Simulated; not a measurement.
**Single-point calculation, with input and output: Hf$_{3}$N$_{2}$**

System: Hf$_{3}$N$_{2}$ (R3m, 5 atoms in the cell).
Method: DFT, PBEsol, plane waves, PAW, no spin polarisation.

The structure derives from a Materials Project entry. Figures and captions count atoms from 1; the log counts them from 0 in places.

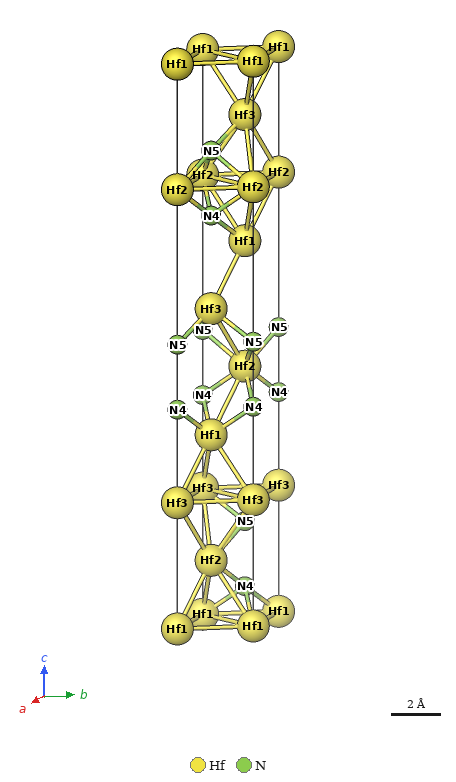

*The structure as given in the input (ball-and-stick view of the cell 3 times as large as that of the calculation, set on its symmetry axes, seen slightly off an axis; atoms are numbered from 1 in the order of the input).*

Input file
```yaml
crystal:
  lattice:
    - [1.5816337728, 0.9131566845, 7.8656794968]
    - [-1.5816337728, 0.9131566845, 7.8656794968]
    - [0.0, -1.8263133689, 7.8656794968]
  atoms:
    - { symbol: Hf, position: [0.9992323474, 0.9992323474, 0.9992323474] }
    - { symbol: Hf, position: [0.7770065387, 0.7770065387, 0.7770065387] }
    - { symbol: Hf, position: [0.2226098432, 0.2226098432, 0.2226098432] }
    - { symbol: "N", position: [0.3874684079, 0.3874684079, 0.3874684079] }
    - { symbol: "N", position: [0.5025828627, 0.5025828627, 0.5025828627] }
kpoints:
  mp_grid: { grid: [18, 18, 18] }
hamiltonian:
  xc: pbesol
scf:
  occupations: { method: gaussian, width: 0.15 }
output:
  forces: true
  eigenvalues: true
  stress: true
accuracy: medium
```

Launch command:
```bash
dft run input.yaml --threads 1 --pin off --max-ram 2560MiB --backend cpu --events-out ev --progress --plain --runs-dir out
```

Output
```
basis.fft_grid_basis auto: the FFT boxes are laid along the combinations [[1, 0, -1], [0, 1, -1], [0, 0, 1]] of the cell's own vectors, 3.163, 3.163 and 8.075 Å long. The dense box has 24×24×54 points. Along the cell's own vectors, as sized, it would have 54×54×54, 5.06 times as many. Of the 6 symmetry operations that the crystal satisfies within crystal.symmetry.tolerance (time reversal apart; of a slab, those that keep its plane) the dense box along the cell's own vectors carries 6, and the one as laid loses 4 of those. basis.fft_grid_basis: typed keeps the cell's own vectors: state it where this run's energies or levels are differenced outside the engine with another run's, or held beside a run that keeps those vectors.
Engine: dft, x86_64-unknown-linux-gnu
Pseudopotentials: kind: paw
Pseudopotential: Hf, paw, valence charge 26, recommended cutoff 420 eV (normal), Hf.paw
Pseudopotential: N, paw, valence charge 5, recommended cutoff 420 eV (normal), N.paw
Functional definition: PBEsol
  exchange = pbesol_x
  correlation = pbesol_c
Crystal: 5 atoms, lattice volume = 68.161 Å³
Basis set: ecut = 420 eV, 1323 PW (Γ), FFT grids on a1−a3, a2−a3, a3, exchange–correlation on 48×48×108 points (8 copies of the dense FFT grid, shifted against one another)
Bands: 53, of which v1, the nominal top of the filled ones, is band 44 counted from 1 (43 counted from 0)
Symmetry: 6 space group operations
Space group: R3m (ITA 160), of the structure as read, at distance tolerance 4.1e-5 Å
k-points: 580 of 5832 (time reversal used)
Non-local potential: Hf, projectors of the file, l = 0: 3, l = 1: 2, l = 2: 2, l = 3: 3
Non-local potential: N, projectors of the file, l = 0: 2, l = 1: 2, l = 2: 1
PAW form: soft (Blöchl's): semilocal exchange-correlation on the pseudo side does not see the compensation charge
PAW frozen core: Hf, regenerated for the run's functional, and the local potential with it (the file was generated under x = pbe(κ = 0.804, μ = 0.2195149727645171), c = pbe(β = 0.06672455060314922))
PAW frozen core: N, regenerated for the run's functional, and the local potential with it (the file was generated under x = pbe(κ = 0.804, μ = 0.2195149727645171), c = pbe(β = 0.06672455060314922))
PAW one-centre angular grid: Hf, 590 points (default); XC on 64 Gauss nodes
PAW one-centre angular grid: N, 110 points (default); XC on 64 Gauss nodes
Initial density: superposition of atomic densities (neutral atoms: chi_scale 0, normalization atom), corrected by the library's trained network
Initial wavefunctions: pseudopotential atomic-orbital guess
Functional: x = pbesol(κ = 0.804, μ = 0.12345679012345678), c = pbesol(β = 0.046)
SCF iter   1: F=—  HF=-47558.467002 eV  |F-HF|=—  |Δ(HF+E_count)|=         —  Δρ=9.32e-3  dr2=1.69e-1  ethr=1.77e-3  ⟨swp⟩=4.4  Hψ=89782  notcnv=0  defer=1
preconditioner: auto → Kerker (q_TF=auto, 2.847 Å⁻¹)  [metal: Δε(μ)=0.003 eV  Ē_g=17.839 eV  σ=0.150 eV  W_gap=0.01  n_scr=30 (ndim 8)  ℏωp=40.7 eV  f_vac=0.000  D(μ)=2.78/eV (n_scr^D=30)]
SCF iter   2: F=—  HF=-47558.452035 eV  |F-HF|=—  |Δ(HF+E_count)|=   1.50e-2  Δρ=4.35e-3  dr2=4.43e-2  ethr=1.92e-4  ⟨swp⟩=1.0  Hψ=35395  notcnv=0  defer=8
SCF iter   3: F=—  HF=-47558.447322 eV  |F-HF|=—  |Δ(HF+E_count)|=   4.71e-3  Δρ=1.68e-3  dr2=6.22e-3  ethr=5.03e-5  ⟨swp⟩=1.8  Hψ=29582  notcnv=0  defer=8
SCF iter   4: F=—  HF=-47558.446455 eV  |F-HF|=—  |Δ(HF+E_count)|=   8.67e-4  Δρ=8.11e-4  dr2=5.82e-4  ethr=7.06e-6  ⟨swp⟩=2.0  Hψ=42634  notcnv=0  defer=8
SCF iter   5: F=—  HF=-47558.445986 eV  |F-HF|=—  |Δ(HF+E_count)|=   4.69e-4  Δρ=4.08e-4  dr2=1.31e-4  ethr=6.61e-7  ⟨swp⟩=2.0  Hψ=50051  notcnv=0  defer=8
SCF iter   6: F=—  HF=-47558.445955 eV  |F-HF|=—  |Δ(HF+E_count)|=   3.03e-5  Δρ=9.83e-5  dr2=8.07e-6  ethr=1.49e-7  ⟨swp⟩=2.0  Hψ=53558  notcnv=0  defer=8
SCF iter   7: F=—  HF=-47558.445957 eV  |F-HF|=—  |Δ(HF+E_count)|=   1.84e-6  Δρ=5.11e-5  dr2=3.00e-6  ethr=9.17e-9  ⟨swp⟩=2.3  Hψ=55651  notcnv=0  defer=50
SCF iter   8: F=—  HF=-47558.445956 eV  |F-HF|=—  |Δ(HF+E_count)|=   1.25e-6  Δρ=2.27e-5  dr2=4.60e-7  ethr=3.41e-9  ⟨swp⟩=2.4  Hψ=54481  notcnv=0  defer=63
SCF iter   9: F=-47558.445955 eV  HF=-47558.445955 eV  |F-HF|=3.80e-8  |Δ(HF+E_count)|=   6.02e-7  Δρ=7.79e-6  dr2=5.96e-8  ethr=1.14e-10  ⟨swp⟩=11.0  Hψ=164787  notcnv=0
SCF 1 converged in 9 iterations: F = -47558.445955 eV  dr2 = 5.96e-8
  greatest PAW one-centre occupation: 0.998 electrons in one spin orbital (limit 2), on the Hf atom at site 2 (counted from 0), in its partial waves of l = 0
SCF converged after 9 iterations
Free energy (F): -47558.445955 eV
Harris-Foulkes:  -47558.445955 eV  (|F-HF|=3.80e-8)
Internal energy: -47558.411105 eV  (E = F + TS)
E sigma→0 (E₀):  -47558.428530 eV
Entropy (-TS):   -0.034850 eV (-6.970 meV/atom)
Fermi energy:    21.976241 eV
--- Per-component energies (eV) ---
  E_band       = 386.518855
  E_kinetic    = 1537.691430
  E_local      = -14646.728891  (includes V_loc(G=0)·N_el)
  E_nonlocal   = -3623.807203
  E_hartree    = 6926.765749
  E_xc         = -1015.394060
  E_vxc        = -954.476866  (∫ρ·V_xc dr)
  E_paw        = -20666.850098  (= ΣΔE_a)
  E_vpaw       = 4220.311805  (= ΣTr[D̂ρ^β])
  E_aug_tail   = 0.000183  (compensation charges beyond the density's cutoff)
  E_ewald      = -16073.897689
  E_core_change = 3.809472  (= ΣΔE_core)
  E_smearing   = -0.034850  (= −TS)
  E_closure    = 0.000000  (closes the sum)
  Σ components = -47558.445955   (vs F -47558.445955, Δ=0.00e0)
--- Forces (eV/Å), atoms counted from 1 ---
  atom   1  Hf     0.00000000     0.00000000     0.02401421
  atom   2  Hf     0.00000000     0.00000000     0.00822893
  atom   3  Hf     0.00000000    -0.00000000    -0.02679125
  atom   4  N      0.00000000    -0.00000000    -0.02570729
  atom   5  N      0.00000000     0.00000000     0.02025021
  max |Σ_I F_I| component: 5.18e-6 eV/Å
--- Stress (GPa, compression-positive) ---
        0.020400       0.000000       0.000000
        0.000000       0.020400      -0.000000
        0.000000      -0.000000      -0.076493
  P = ⅓ Tr σ = -0.0119 GPa (-0.119 kbar)
--- Band table (eV; the first three rows and the last of 580) ---
  k-point 0: bands = ["-40.1959", "-39.7075", "-39.6770", "-9.2727", "-8.7344", "-8.6323", "-8.6323", "-8.2014", "-8.1352", "-8.1352", "-8.0814", "-8.0814", "5.5134", "6.9764", "9.8554", "9.8602", "9.8602", "9.8858", "9.9095", "9.9095", "9.9536", "10.3339", "10.3562", "10.3634", "10.3634", "10.3695", "10.3695", "10.3877", "10.3998", "10.4066", "10.4066", "10.4233", "10.4233", "10.4326", "10.4515", "14.0519", "16.8771", "17.3362", "17.3362", "17.8599", "17.8599", "18.8674", "22.2461", "23.0649", "23.0649", "23.2539", "24.0133", "24.0133", "24.4170", "24.5798", "24.5798", "24.8159", "26.1317"]
  k-point 1: bands = ["-40.1945", "-39.7060", "-39.6758", "-9.2667", "-8.7431", "-8.6409", "-8.6378", "-8.2088", "-8.1505", "-8.1409", "-8.1046", "-8.0854", "5.5583", "6.9761", "9.8574", "9.8611", "9.8616", "9.8875", "9.9083", "9.9091", "9.9512", "10.3360", "10.3575", "10.3631", "10.3644", "10.3699", "10.3706", "10.3888", "10.4010", "10.4055", "10.4061", "10.4226", "10.4231", "10.4306", "10.4494", "14.1344", "16.8916", "17.1383", "17.3628", "17.8094", "17.8354", "19.0007", "22.2628", "22.7352", "23.0904", "23.1447", "23.8250", "23.8815", "24.6628", "24.7644", "24.8541", "24.9674", "26.0997"]
  k-point 2: bands = ["-40.1904", "-39.7017", "-39.6725", "-9.2493", "-8.7893", "-8.6534", "-8.6442", "-8.2463", "-8.1801", "-8.1678", "-8.1570", "-8.0968", "5.6859", "6.9737", "9.8627", "9.8642", "9.8656", "9.8924", "9.9055", "9.9081", "9.9445", "10.3416", "10.3604", "10.3636", "10.3672", "10.3712", "10.3737", "10.3913", "10.4007", "10.4046", "10.4060", "10.4208", "10.4211", "10.4260", "10.4435", "14.3687", "16.6959", "16.9378", "17.4372", "17.6832", "17.7628", "19.2319", "21.9164", "22.4475", "22.9186", "23.3656", "23.5806", "23.7981", "24.4914", "25.2405", "25.3626", "25.4510", "26.0490"]
  k-point 579: bands = ["-40.1958", "-39.7084", "-39.6761", "-9.3317", "-8.6325", "-8.6325", "-8.5293", "-8.3500", "-8.1337", "-8.1337", "-8.0829", "-8.0829", "5.5957", "6.8662", "9.8582", "9.8602", "9.8602", "9.8829", "9.9095", "9.9095", "9.9536", "10.3359", "10.3586", "10.3613", "10.3625", "10.3625", "10.3707", "10.3707", "10.4048", "10.4048", "10.4221", "10.4248", "10.4248", "10.4326", "10.4515", "14.3267", "16.2190", "17.3087", "17.3087", "17.8921", "17.8921", "20.1409", "20.9926", "22.9433", "22.9433", "23.4120", "24.2094", "24.3659", "24.3659", "24.4173", "24.7107", "24.7107", "25.6702"]
```

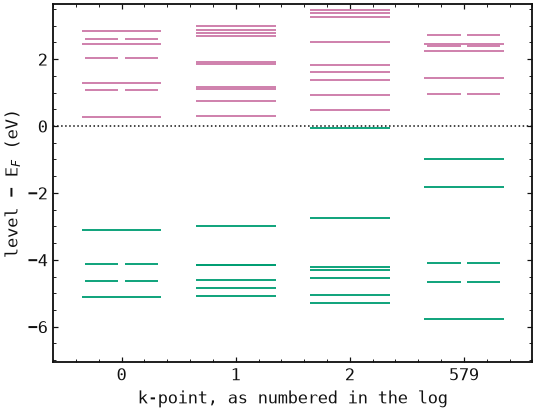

*Kohn–Sham levels near the Fermi level (dotted) at the few k-points that the log prints; levels within 0.02 eV of each other stand side by side.*

The system is metallic on the full mesh.

Summary

```csv
quantity,value
outcome,converged
space group (tolerance 0.01 Å),R3m (160)
electrons treated,88
free energy,−47558.4460 eV
Fermi energy,21.976 eV
gap on the k-point mesh,none (metallic)
pressure,−0.01 GPa
largest force (length of the vector),0.027 eV/Å
hardware,"1 thread of Intel Xeon (Granite Rapids), 192 GiB of memory available, shared host"
wall time,95 s
peak memory,1.6 GiB
```

Remarks

Settings chosen away from the usual ones: accuracy set to medium; basis.ecutwfc removed. Spin–orbit coupling is left out, which matters for Hf.
